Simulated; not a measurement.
# Counting the atoms in a cell of Ca₃SbN

Ca₃SbN (space group P4mm, No. 99), a = 4.596 Å and c = 7.597 Å. Cell and atoms were relaxed with PBEsol.

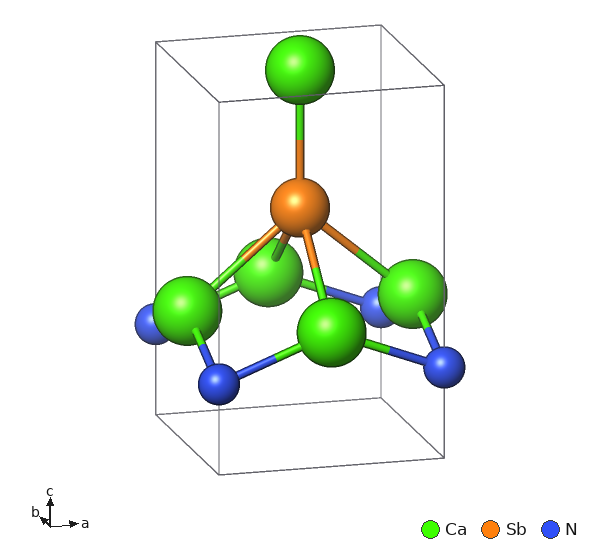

The picture shows more atoms than one cell owns: a corner is shared by eight cells, an edge by four and a face by two. That gives:

```
element       place  drawn  share of each  atoms
     Ca   on a face      4            1/2      2
     Ca      inside      1              1      1
     Sb      inside      1              1      1
      N  on an edge      4            1/4      1
```

So the cell holds 3 Ca, 1 Sb and 1 N, which is one formula unit of Ca₃SbN.

Its volume is 160.51 Å³ and the atoms in it weigh 256.00 u, so the density is 256.00 × 1.6605 / 160.51 = 2.65 g/cm³.

The run (cell relaxation, PBEsol, Ca3SbN, 5 atoms, k-mesh 8×8×6, cutoff 420 eV) took 57 s on 4 threads of Arm Neoverse V1, shared host.
